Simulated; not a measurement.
# SiC (Moissanite 3C, F-43m): from the cell to its phonons, part 2 of 2

Aim: the vibrations of SiC (Moissanite 3C, F-43m), their spectra, and whether the structure is stable.

DFT PBE, scalar-relativistic, plane waves, PAW.

So far. Step 3 (Tight relaxation): The forces vanish by symmetry and the pressure is 0.002 GPa, within the tolerances set. The cell now holds 10.50 Å³/atom. The relaxed cell has a = 4.380 Å (conventional setting).

## (4) Linear response at the zone centre

The zone centre is the only wavevector solved here; it holds the modes that light can see, as far as symmetry allows. The response to a homogeneous field gives the Born charges and the dielectric tensor.

File input.yaml:

```yaml
crystal:
  lattice:
    - [0.0, 2.18986759, 2.18986759]
    - [2.18986759, 0.0, 2.18986759]
    - [2.18986759, 2.18986759, 0.0]
  atoms:
    - { symbol: Si, position: [0.0, 0.0, 0.0] }
    - { symbol: C, position: [0.25, 0.25, 0.25] }
kpoints:
  mp_grid: { grid: [10, 10, 10] }
hamiltonian:
  xc: pbe
scf:
  occupations: { method: fixed }
output:
  eigenvalues: true
phonons:
  method: dfpt
  dielectric: true
  rigid_motions: translations
```

On the command line:

```bash
> dft run input.yaml --threads 4 --pin off --max-ram 7168MiB --backend cpu --events-out ev --progress --plain --runs-dir out
```

Numbers of over 12 decimals in the logs are rounded to 6 here.

Output:

```text
[...]
Crystal: 2 atoms, lattice volume = 21.003 Å³
Basis set: ecut = 420 eV, 411 PW (Γ), exchange–correlation on 48×48×48 points (8 copies of the dense FFT grid, shifted against one another)
Bands: 8, of which v1, the nominal top of the filled ones, is band 4 counted from 1 (3 counted from 0)
Symmetry: 24 space group operations
k-points: 171 of 1000 (irreducible under 4 space group operations, time reversal used)
[...]
SCF iter   1: F=—  HF=-887.160253 eV  |F-HF|=—  |Δ(HF+E_count)|=         —  Δρ=2.40e-3  dr2=1.30e-3  ethr=1.77e-3  ⟨swp⟩=4.8  Hψ=9663  notcnv=0  defer=280
[...]
SCF iter   6: F=-887.160152 eV  HF=-887.160152 eV  |F-HF|=2.29e-11  |Δ(HF+E_count)|=   1.94e-9  Δρ=3.93e-7  dr2=2.19e-11  ethr=1.25e-12  ⟨swp⟩=7.0  Hψ=7869  notcnv=0
SCF 1 converged in 6 iterations: F = -887.160152 eV  dr2 = 2.19e-11
[...]
NSCF: frozen V_eff on 2 k-points
DFPT response loops at Γ: preconditioner auto → none (the input reference at scf.mixing.eps_inf says where Resta's filter doesn't serve); β = 0.50; Broyden in place of MSR1
── the response to a field inside a basis, on 10×10×10 k-points: an SCF that follows is theirs, and a resumed run solves both again ──
Bands: 5, of which v1, the nominal top of the filled ones, is band 4 counted from 1 (3 counted from 0)
k-points: 110 of 1000 (irreducible under 6 space group operations, time reversal used)
[...]
Eigensolver: Dense (110 Hₖ)
SCF iter   1: F=—  HF=-887.161382 eV  |F-HF|=—  |Δ(HF+E_count)|=         —  Δρ=3.64e-4  dr2=4.05e-6  ethr=1.00e-1
[...]
SCF iter   4: F=-887.161390 eV  HF=-887.161390 eV  |F-HF|=4.53e-10  |Δ(HF+E_count)|=   2.83e-8  Δρ=3.51e-6  dr2=8.83e-10  ethr=2.73e-9
SCF 1 converged in 4 iterations: F = -887.161390 eV  dr2 = 8.83e-10
[...]
SCF converged after 6 iterations
Free energy (F): -887.160152 eV
[...]
Internal energy: -887.160152 eV  (E = F + TS)
E sigma→0 (E₀):  -887.160152 eV
Fermi energy:    9.292848 eV
[...]
--- Band table (eV; the first three rows and the last of 171) ---
[...]
--- Phonons (Γ-DFPT): 2 representative perturbations + reference, on 171 of 1000 k-points (Σ response iterations 6) ---
  k mesh reduced under 4 symmetry operations, with k and −k counted as one. Each operation leaves every solved perturbation unchanged. A smaller set is not considered because the run solves the response to a homogeneous field
  ASR residual: 2.177e-4 → 0.000e0 eV/Å²; symmetrization residual: 2.770e-7 eV/Å²
  ASR residual per site (eV/Å²): 2.80e-5 2.18e-4
  Γ frequencies (cm⁻¹): 0.00 0.00 0.00 774.84 774.84 774.84
  ε∞ (high-frequency dielectric tensor):
        7.002020    -0.000000     0.000000
       -0.000000     7.002020     0.000000
        0.000000     0.000000     7.002020
  ε⁰ (static dielectric tensor: ions relaxed, cell fixed):
       10.387938    -0.000000    -0.000000
       -0.000000    10.387938     0.000000
       -0.000000     0.000000    10.387938
  ε⁰ − ε∞ (ionic part):
        3.385918    -0.000000    -0.000000
       -0.000000     3.385918    -0.000000
       -0.000000    -0.000000     3.385918
  softest optical mode at Γ: 774.84 cm⁻¹; the repairs (sum rule, projections) moved no ω² at Γ by more than (2.23 cm⁻¹)²
  Born effective charges Z* (e; rows j = field, columns β = displacement):
    site 0:
         2.70184   -0.00000   -0.00000
        -0.00000    2.70184    0.00000
        -0.00000    0.00000    2.70184
    site 1:
        -2.70184    0.00000    0.00000
         0.00000   -2.70184   -0.00000
         0.00000   -0.00000   -2.70184
  Z* charge neutrality: 9.264e-4 e pre-enforcement
  solved inside a basis spanned on kpoints, on 10×10×10 k-points, its susceptibility summed on 14×14×14: ε∞ is read to err by 2.0e-2, Z* by 9.5e-3 e (field_mesh: kpoints solves on kpoints); Z* is corrected for what the basis lacks
  optical modes at Γ without the LO–TO term, one row a degenerate level:
      ω (cm⁻¹)  modes    IR ((D/Å)²/amu)
        774.84      3            60.0553
  optical modes at Γ + LO–TO along q̂ = [1.0000, 0.0000, 0.0000]:
      ω (cm⁻¹)  modes    IR ((D/Å)²/amu)
        774.84      2            40.0369
        943.77      1            20.0184
  optical modes at Γ + LO–TO along q̂ = [0.0000, 1.0000, 0.0000]:
      ω (cm⁻¹)  modes    IR ((D/Å)²/amu)
        774.84      2            40.0369
        943.77      1            20.0184
  optical modes at Γ + LO–TO along q̂ = [0.0000, 0.0000, 1.0000]:
      ω (cm⁻¹)  modes    IR ((D/Å)²/amu)
        774.84      2            40.0369
        943.77      1            20.0184
```

It took 12 s on 4 threads of Arm Neoverse N1, shared host; peak memory 0.43 GiB; 44 s of CPU time.

In the SCF lines HF is the Harris–Foulkes energy and dr2 the Hartree energy of the density residual, in eV; the loop may stop once dr2 is under the threshold and the program's other checks hold. Hψ counts applications of the Hamiltonian.

Numbers from this step:

| Property | Result |
| --- | --- |
| sum-rule residual before enforcement | 2.18e-4 eV/Å² |
| miss of the charge sum rule | 9.26e-4 e |
| estimated error of the dielectric tensor | 0.01995 |
| estimated error of the Born charges | 0.009533 e |
| point group | -43m |
| highest optical mode at the zone centre (no LO-TO term) | 774.8 cm⁻¹ |
| lowest optical zone-centre mode | 774.8 cm⁻¹ |
| mean high-frequency dielectric constant | 7.002 |
| largest Born charge (third of the trace) | 2.702 e |
| mean static dielectric constant | 10.39 |
| top of the zone-centre spectrum with the field | 943.8 cm⁻¹ |

Without the LO-TO term. Patterns of degenerate modes are one choice out of their space. Modes at Γ, with each element's share of the kinetic energy:

```csv
mode,frequency (cm⁻¹),symmetry,Si %,C %
1,0.0,acoustic,70,30
2,0.0,acoustic,70,30
3,0.0,acoustic,70,30
4,774.8,T2,30,70
5,774.8,T2,30,70
6,774.8,T2,30,70
```

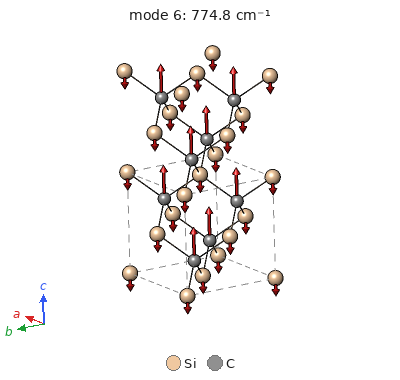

Displacement patterns of mode 6 at Γ; arrows are exaggerated. Bonds to atoms that aren't drawn are left out. 1×1×2 conventional cells are drawn. Some periodic images of atoms are drawn too.

Optical modes at the zone centre, without and with the macroscopic field of the longitudinal modes; each column is sorted by frequency, so a row need not hold one and the same mode. Modes with and without the field, by row:

```csv
rank among optical modes,no field (cm⁻¹),"q along (1, 0, 0) (cm⁻¹)"
1,774.8,774.8
2,774.8,774.8
3,774.8,943.8
```

Born charge (rows field, columns displacement) (e), principal values of the symmetric part by kind of site:

```csv
atom,atoms with these values,low,middle,high,mean
Si1,1,2.70,2.70,2.70,2.70
C2,1,-2.70,-2.70,-2.70,-2.70
```

In full for Si1:

```
2.70 0.00 0.00
0.00 2.70 0.00
0.00 0.00 2.70
```

High-frequency dielectric tensor:

```
7.00 0.00 0.00
0.00 7.00 0.00
0.00 0.00 7.00
```

Static dielectric tensor (ions relaxed, fixed cell):

```
10.39  0.00  0.00
 0.00 10.39  0.00
 0.00  0.00 10.39
```

Transverse modes. Infrared lines, with heights relative to the strongest:

```csv
position (cm⁻¹),label,relative intensity
775,T2,100
```

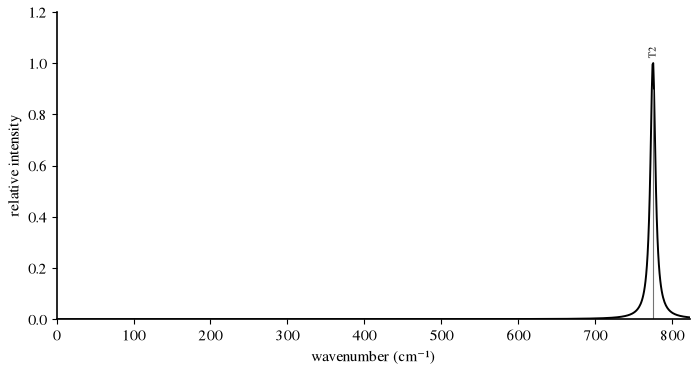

The infrared spectrum, broadened with Lorentzians of width 8 cm⁻¹; bars mark the lines.

Before it was imposed, the acoustic sum rule was missed by 2.2e-4 eV/Å² and the charge sum rule by 9.3e-4 e. Small misses are needed for a sound result but don't prove that mesh and cutoff are converged. The lowest optical mode is real, 775 cm⁻¹.

## (5) What came out

* space group after relaxation (within 0.01 Å): F-43m
* volume per atom: 10.5 Å³
* gap on the k-mesh: 1.37 eV
* highest optical mode at the zone centre (no LO-TO term): 775 cm⁻¹
* top of the zone-centre spectrum with the field: 944 cm⁻¹
* lowest optical zone-centre mode: 775 cm⁻¹
* mean high-frequency dielectric constant: 7.00
* mean static dielectric constant: 10.4
* largest Born charge (third of the trace): 2.70 e
* imaginary modes at Γ (the only wavevector solved): none

What this shows: The structure is stable against zone-centre distortions, since no mode there is imaginary; other wavevectors were not solved, so zone-boundary instabilities are untested. Without the field, the optical modes at Γ form one degenerate level at 775 cm⁻¹. No dispersion was computed. The highest mode in this list at Γ, 774.8 cm⁻¹, is mostly motion of C (70 % of the kinetic energy). With the macroscopic field of the longitudinal modes the top of the zone-centre spectrum lies at 944 cm⁻¹, against 775 cm⁻¹ without it. Lattice motion raises the mean dielectric constant from 7.002 to 10.39. The strongest infrared line is at 775 cm⁻¹. These are harmonic frequencies at zero temperature: anharmonic shifts, linewidths and thermal expansion are left out.

Computed beside measured:

| quantity | measured | PBE, PAW |
| --- | --- | --- |
| lattice constant a (Å) | 4.357 | 4.380 (+0.5 %) |
| ε∞ (mean of the tensor) | 6.49 | 7.00 (+7.9 %) |
| Raman mode, TO at Gamma (degenerate … (cm⁻¹) | 796 | 775 (-2.7 %) |
| infrared mode, TO at Gamma (cm⁻¹) | 797.5 | 775 (-2.8 %) |

Measured values from arxiv:1210.3244 (2012), arxiv:astro-ph/9903031 (1999), arxiv:cond-mat/0701342 (2007) and arxiv:0803.1210 (2008).

**Verdict.** The lattice constant a is off by +0.5 %: good agreement. The ε∞ is off by +7.9 %: fair agreement. The Raman mode is off by -2.7 %: good agreement. The infrared mode is off by -2.8 %: good agreement. The grades are ours: good and fair within 0.7 and 1.5 % for the lattice constant a, 7 and 18 % for the ε∞, 3 and 7 % for the Raman mode and 3 and 7 % for the infrared mode. Zero-point motion and thermal expansion (measured at up to 300 K) are not in the computed lattice constants, Raman mode and infrared mode. As a rule both would widen the computed cell, so the excess over experiment is if anything larger than shown.

[Logs are printed without paths, hosts, clocks, repeated set-up lines and the standing remarks that a program may print on its own settings, such as how far it seeks lower states.]

[Hosts, paths, dates, database ids (printed as entryN), source tags and the programs' standing remarks are cut or masked in the printed files.]
